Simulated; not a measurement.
# Relaxation around As on the Zn site in ZnO

As on the Zn site in ZnO, a crystal with space group P6₃mc: charge state −1, in a supercell of 72 atoms. The atoms were relaxed with r²SCAN.

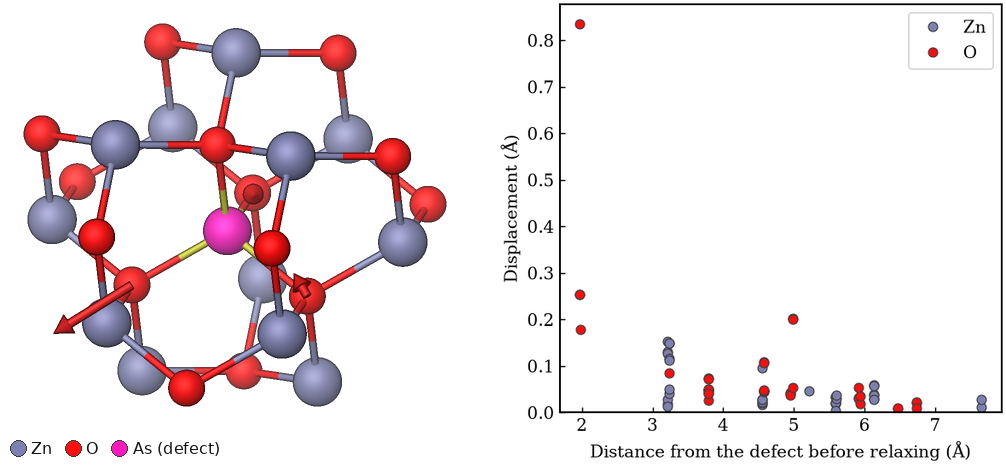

Left: the surroundings of the defect before relaxing, with arrows 2 times as long as the displacements. Right: how far each other atom moves.

The nearest neighbours of the As atom are four O. Some of them move toward it and others away: O from 1.97–1.98 Å to 1.83–2.68 Å. As itself leaves the site's centre by 0.16 Å. The largest displacement of another atom is 0.84 Å; beyond 4.9 Å, half the shortest distance between a defect and its periodic image, no atom moves by more than 0.21 Å.

Run time: 8.4 min on 4 threads of Arm Neoverse V1, shared host (relaxation of atoms, r2SCAN, Zn35AsO36, 72 atoms, charge -1, k-mesh 1×1×1, cutoff 500 eV).
